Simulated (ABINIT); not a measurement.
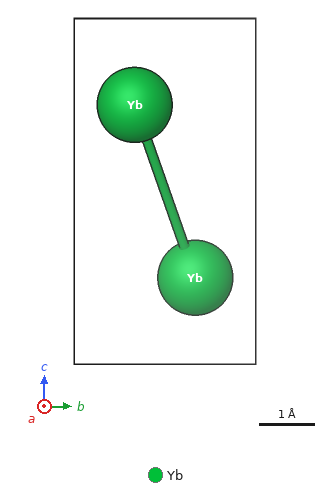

Figure 1. The structure (ball-and-stick view of the cell of the calculation, along the a axis). An atom can appear more than once, as a periodic image. Near neighbours in the periodic cell (some may lie outside the picture): Yb has 12 Yb at 3.88 to 3.90 Å.

Phonon calculation of Yb (part 1 of 4)

Yb (2 atoms in the cell), computed with Kohn-Sham DFT of a periodic cell, PBEsol, JTH PAW PBE v2.0, spin-polarised (ABINIT 10.8.3).

The structure derives from an entry of the Crystallography Open Database.

The input:
```
# Datasets
ndtset 2

# Pseudopotentials
pp_dirpath "./"
pseudos "Yb.GGA_PBE-JTH.xml"

# Structure
acell 3.8799 3.8799 6.3859 Angstrom
rprim
     1.0000000000     0.0000000000     0.0000000000
    -0.5000000000     0.8660254038     0.0000000000
     0.0000000000     0.0000000000     1.0000000000
ntypat 1
znucl 70
natom 2
typat 1 1
xred
            2/3            1/3            3/4
            1/3            2/3            1/4

# Plane-wave basis
ecut 15.0
pawecutdg 30.0
pawxcdev 0

# k points
ngkpt 10 10 4
nshiftk 1
shiftk 0.0 0.0 0.0

# Exchange and correlation
ixc -116133

# Bands and occupations
nband 37
occopt 7
tsmear 0.00499791

# Spin
nsppol 2
spinat
     0.0000000000     0.0000000000     1.0000000000
     0.0000000000     0.0000000000     1.0000000000

# SCF cycle
nstep 80

# Output
prteig 0
prtebands 0
prtwf 0
prtden 0
prtpot 0

# Dataset 1: ground state
kptopt1 1
tolvrs1 1.0e-11
prtwf1 1
tolwfr1 1.0e-14
nbdbuf1 4
nline1 6

# Dataset 2: response at q = 0 to atomic displacements
rfphon2 1
rfatpol2 1 2
rfdir2 1 1 1
getwfk2 1
kptopt2 2
nqpt2 1
qpt2 0.0 0.0 0.0
tolvrs2 1.0e-9
```

File mrgddb.in:
```
merged_DDB
Yb
2
runo_DS1_DDB
runo_DS2_DDB
```

File anaddb.abi:
```
ddb_filepath "merged_DDB"
output_file "anaddb.abo"
outdata_prefix "ana"
asr 2
chneut 0
dipdip 0
dieflag 0
enunit 0
eivec 1
nph1l 1
qph1l 0.0 0.0 0.0 1.0
```

Hardware: 4 threads of Arm Neoverse V1, 24 GiB of memory available, shared host.

Command:
```bash
mpirun --bind-to none -np 4 abinit run.abi > log 2>&1
mrgddb < mrgddb.in > mrgddb.log 2>&1
anaddb anaddb.abi > anaddb.log 2>&1
```

The program's output:
```
.Version 10.8.3 of ABINIT
 DATASET    1 : space group P6_3/m m c (#194); Bravais hP (primitive hexag.)
================================================================================
 Values of the parameters that define the memory need for DATASET  1.
     intxc =       0    ionmov =       0      iscf =      17    lmnmax =      32
     lnmax =       8     mgfft =      45  mpssoang =       4    mqgrid =    3001
     natom =       2  nloc_mem =       2    nspden =       2   nspinor =       1
    nsppol =       2      nsym =      24    n1xccc =       1    ntypat =       1
    occopt =       7   xclevel =       2
       mpw =        1577          nfft =       32805          nkpt =          42
Pmy_natom=         1
 PAW method is used; the additional fine FFT grid is defined by:
   mgfftf=        60    nfftf =     96000
================================================================================
================================================================================

 DATASET    2 : space group P6_3/m m c (#194); Bravais hP (primitive hexag.)
================================================================================
 Values of the parameters that define the memory need for DATASET  2 (RF).
     intxc =       0      iscf =       7    lmnmax =      32     lnmax =       8
     mgfft =      45  mpssoang =       4    mqgrid =    3001     natom =       2
  nloc_mem =       2    nspden =       2   nspinor =       1    nsppol =       2
      nsym =      24    n1xccc =       1    ntypat =       1    occopt =       7
   xclevel =       2
      nfft =       32805          nkpt =         204
Pmy_natom=         1
================================================================================
================================================================================

--------------------------------------------------------------------------------
------------- Echo of variables that govern the present computation ------------
--------------------------------------------------------------------------------
 -outvars: echo values of preprocessed input variables --------
            acell      7.3319483959E+00  7.3319483959E+00  1.2067602067E+01 Bohr
              amu      1.73040000E+02
             ecut      1.50000000E+01 Hartree
           getwfk1          0
           getwfk2          1
             iscf1         17
             iscf2          7
                       outvar_i_n : Printing only first  50 k-points.
              ixc     -116133
           jdtset        1    2
                       outvar_i_n : Printing only first  50 k-points.
           kptopt1          1
           kptopt2          2
         kptrlatt       10    0    0      0   10    0      0    0    4
          kptrlen      4.82704083E+01
            natom           2
            nband1         37
            nband2         37
           nbdbuf1          4
           nbdbuf2          2
           ndtset           2
            ngfft          27      27      45
          ngfftdg          40      40      60
             nkpt1         42
             nkpt2        204
            nline1          6
            nline2          4
             nqpt1          0
             nqpt2          1
           nspden           2
           nsppol           2
            nstep          80
             nsym          24
           ntypat           1
                       prtocc : prtvol=0, do not print more k-points.
                       1.000000  1.000000  1.000000  1.000000  1.000000  1.000000
                       1.000000  1.000000  1.000000  1.000000  1.000000  1.000000
                       1.000000  1.000000  1.000000  1.000000  1.000000  1.000000
                       1.000000  1.000000  1.000000  1.000000  1.000000  1.000000
                       0.000000  0.000000  0.000000  0.000000  0.000000  0.000000
                       0.000000  0.000000  0.000000  0.000000  0.000000  0.000000
                       0.000000
                       1.000000  1.000000  1.000000  1.000000  1.000000  1.000000
                       1.000000  1.000000  1.000000  1.000000  1.000000  1.000000
                       1.000000  1.000000  1.000000  1.000000  1.000000  1.000000
                       1.000000  1.000000  1.000000  1.000000  1.000000  1.000000
                       0.000000  0.000000  0.000000  0.000000  0.000000  0.000000
                       0.000000  0.000000  0.000000  0.000000  0.000000  0.000000
                       0.000000
                       1.000000  1.000000  1.000000  1.000000  1.000000  1.000000
                       1.000000  1.000000  1.000000  1.000000  1.000000  1.000000
                       1.000000  1.000000  1.000000  1.000000  1.000000  1.000000
                       1.000000  1.000000  1.000000  1.000000  1.000000  1.000000
                       0.000000  0.000000  0.000000  0.000000  0.000000  0.000000
                       0.000000  0.000000  0.000000  0.000000  0.000000  0.000000
                       0.000000
                       1.000000  1.000000  1.000000  1.000000  1.000000  1.000000
                       1.000000  1.000000  1.000000  1.000000  1.000000  1.000000
                       1.000000  1.000000  1.000000  1.000000  1.000000  1.000000
                       1.000000  1.000000  1.000000  1.000000  1.000000  1.000000
                       0.000000  0.000000  0.000000  0.000000  0.000000  0.000000
                       0.000000  0.000000  0.000000  0.000000  0.000000  0.000000
                       0.000000
                       1.000000  1.000000  1.000000  1.000000  1.000000  1.000000
                       1.000000  1.000000  1.000000  1.000000  1.000000  1.000000
                       1.000000  1.000000  1.000000  1.000000  1.000000  1.000000
                       1.000000  1.000000  1.000000  1.000000  1.000000  1.000000
                       0.000000  0.000000  0.000000  0.000000  0.000000  0.000000
                       0.000000  0.000000  0.000000  0.000000  0.000000  0.000000
                       0.000000
                       1.000000  1.000000  1.000000  1.000000  1.000000  1.000000
                       1.000000  1.000000  1.000000  1.000000  1.000000  1.000000
                       1.000000  1.000000  1.000000  1.000000  1.000000  1.000000
                       1.000000  1.000000  1.000000  1.000000  1.000000  1.000000
                       0.000000  0.000000  0.000000  0.000000  0.000000  0.000000
                       0.000000  0.000000  0.000000  0.000000  0.000000  0.000000
                       0.000000
                       1.000000  1.000000  1.000000  1.000000  1.000000  1.000000
                       1.000000  1.000000  1.000000  1.000000  1.000000  1.000000
                       1.000000  1.000000  1.000000  1.000000  1.000000  1.000000
                       1.000000  1.000000  1.000000  1.000000  1.000000  1.000000
                       0.000000  0.000000  0.000000  0.000000  0.000000  0.000000
                       0.000000  0.000000  0.000000  0.000000  0.000000  0.000000
                       0.000000
                       1.000000  1.000000  1.000000  1.000000  1.000000  1.000000
                       1.000000  1.000000  1.000000  1.000000  1.000000  1.000000
                       1.000000  1.000000  1.000000  1.000000  1.000000  1.000000
                       1.000000  1.000000  1.000000  1.000000  1.000000  1.000000
                       0.000000  0.000000  0.000000  0.000000  0.000000  0.000000
                       0.000000  0.000000  0.000000  0.000000  0.000000  0.000000
                       0.000000
                       1.000000  1.000000  1.000000  1.000000  1.000000  1.000000
                       1.000000  1.000000  1.000000  1.000000  1.000000  1.000000
                       1.000000  1.000000  1.000000  1.000000  1.000000  1.000000
                       1.000000  1.000000  1.000000  1.000000  1.000000  1.000000
                       0.000000  0.000000  0.000000  0.000000  0.000000  0.000000
                       0.000000  0.000000  0.000000  0.000000  0.000000  0.000000
                       0.000000
                       1.000000  1.000000  1.000000  1.000000  1.000000  1.000000
                       1.000000  1.000000  1.000000  1.000000  1.000000  1.000000
                       1.000000  1.000000  1.000000  1.000000  1.000000  1.000000
                       1.000000  1.000000  1.000000  1.000000  1.000000  1.000000
                       0.000000  0.000000  0.000000  0.000000  0.000000  0.000000
                       0.000000  0.000000  0.000000  0.000000  0.000000  0.000000
                       0.000000
                       1.000000  1.000000  1.000000  1.000000  1.000000  1.000000
                       1.000000  1.000000  1.000000  1.000000  1.000000  1.000000
                       1.000000  1.000000  1.000000  1.000000  1.000000  1.000000
                       1.000000  1.000000  1.000000  1.000000  1.000000  1.000000
                       0.000000  0.000000  0.000000  0.000000  0.000000  0.000000
                       0.000000  0.000000  0.000000  0.000000  0.000000  0.000000
                       0.000000
                       1.000000  1.000000  1.000000  1.000000  1.000000  1.000000
                       1.000000  1.000000  1.000000  1.000000  1.000000  1.000000
                       1.000000  1.000000  1.000000  1.000000  1.000000  1.000000
                       1.000000  1.000000  1.000000  1.000000  1.000000  1.000000
                       0.000000  0.000000  0.000000  0.000000  0.000000  0.000000
                       0.000000  0.000000  0.000000  0.000000  0.000000  0.000000
                       0.000000
                       1.000000  1.000000  1.000000  1.000000  1.000000  1.000000
                       1.000000  1.000000  1.000000  1.000000  1.000000  1.000000
                       1.000000  1.000000  1.000000  1.000000  1.000000  1.000000
                       1.000000  1.000000  1.000000  1.000000  1.000000  1.000000
                       0.000000  0.000000  0.000000  0.000000  0.000000  0.000000
                       0.000000  0.000000  0.000000  0.000000  0.000000  0.000000
                       0.000000
                       1.000000  1.000000  1.000000  1.000000  1.000000  1.000000
                       1.000000  1.000000  1.000000  1.000000  1.000000  1.000000
                       1.000000  1.000000  1.000000  1.000000  1.000000  1.000000
                       1.000000  1.000000  1.000000  1.000000  1.000000  1.000000
                       0.000000  0.000000  0.000000  0.000000  0.000000  0.000000
                       0.000000  0.000000  0.000000  0.000000  0.000000  0.000000
                       0.000000
                       1.000000  1.000000  1.000000  1.000000  1.000000  1.000000
                       1.000000  1.000000  1.000000  1.000000  1.000000  1.000000
                       1.000000  1.000000  1.000000  1.000000  1.000000  1.000000
                       1.000000  1.000000  1.000000  1.000000  1.000000  1.000000
                       0.000000  0.000000  0.000000  0.000000  0.000000  0.000000
                       0.000000  0.000000  0.000000  0.000000  0.000000  0.000000
                       0.000000
                       1.000000  1.000000  1.000000  1.000000  1.000000  1.000000
                       1.000000  1.000000  1.000000  1.000000  1.000000  1.000000
                       1.000000  1.000000  1.000000  1.000000  1.000000  1.000000
                       1.000000  1.000000  1.000000  1.000000  1.000000  1.000000
                       0.000000  0.000000  0.000000  0.000000  0.000000  0.000000
                       0.000000  0.000000  0.000000  0.000000  0.000000  0.000000
                       0.000000
                       1.000000  1.000000  1.000000  1.000000  1.000000  1.000000
                       1.000000  1.000000  1.000000  1.000000  1.000000  1.000000
                       1.000000  1.000000  1.000000  1.000000  1.000000  1.000000
                       1.000000  1.000000  1.000000  1.000000  1.000000  1.000000
                       0.000000  0.000000  0.000000  0.000000  0.000000  0.000000
                       0.000000  0.000000  0.000000  0.000000  0.000000  0.000000
                       0.000000
                       1.000000  1.000000  1.000000  1.000000  1.000000  1.000000
                       1.000000  1.000000  1.000000  1.000000  1.000000  1.000000
                       1.000000  1.000000  1.000000  1.000000  1.000000  1.000000
                       1.000000  1.000000  1.000000  1.000000  1.000000  1.000000
                       0.000000  0.000000  0.000000  0.000000  0.000000  0.000000
                       0.000000  0.000000  0.000000  0.000000  0.000000  0.000000
                       0.000000
                       1.000000  1.000000  1.000000  1.000000  1.000000  1.000000
                       1.000000  1.000000  1.000000  1.000000  1.000000  1.000000
                       1.000000  1.000000  1.000000  1.000000  1.000000  1.000000
                       1.000000  1.000000  1.000000  1.000000  1.000000  1.000000
                       0.000000  0.000000  0.000000  0.000000  0.000000  0.000000
                       0.000000  0.000000  0.000000  0.000000  0.000000  0.000000
                       0.000000
                       1.000000  1.000000  1.000000  1.000000  1.000000  1.000000
                       1.000000  1.000000  1.000000  1.000000  1.000000  1.000000
                       1.000000  1.000000  1.000000  1.000000  1.000000  1.000000
                       1.000000  1.000000  1.000000  1.000000  1.000000  1.000000
                       0.000000  0.000000  0.000000  0.000000  0.000000  0.000000
                       0.000000  0.000000  0.000000  0.000000  0.000000  0.000000
                       0.000000
                       1.000000  1.000000  1.000000  1.000000  1.000000  1.000000
                       1.000000  1.000000  1.000000  1.000000  1.000000  1.000000
                       1.000000  1.000000  1.000000  1.000000  1.000000  1.000000
                       1.000000  1.000000  1.000000  1.000000  1.000000  1.000000
                       0.000000  0.000000  0.000000  0.000000  0.000000  0.000000
                       0.000000  0.000000  0.000000  0.000000  0.000000  0.000000
                       0.000000
                       1.000000  1.000000  1.000000  1.000000  1.000000  1.000000
                       1.000000  1.000000  1.000000  1.000000  1.000000  1.000000
                       1.000000  1.000000  1.000000  1.000000  1.000000  1.000000
```

The PBEsol phonon run behind this needed 20 min on 4 MPI ranks of Arm Neoverse V1. The machine was shared, so the time is rough.
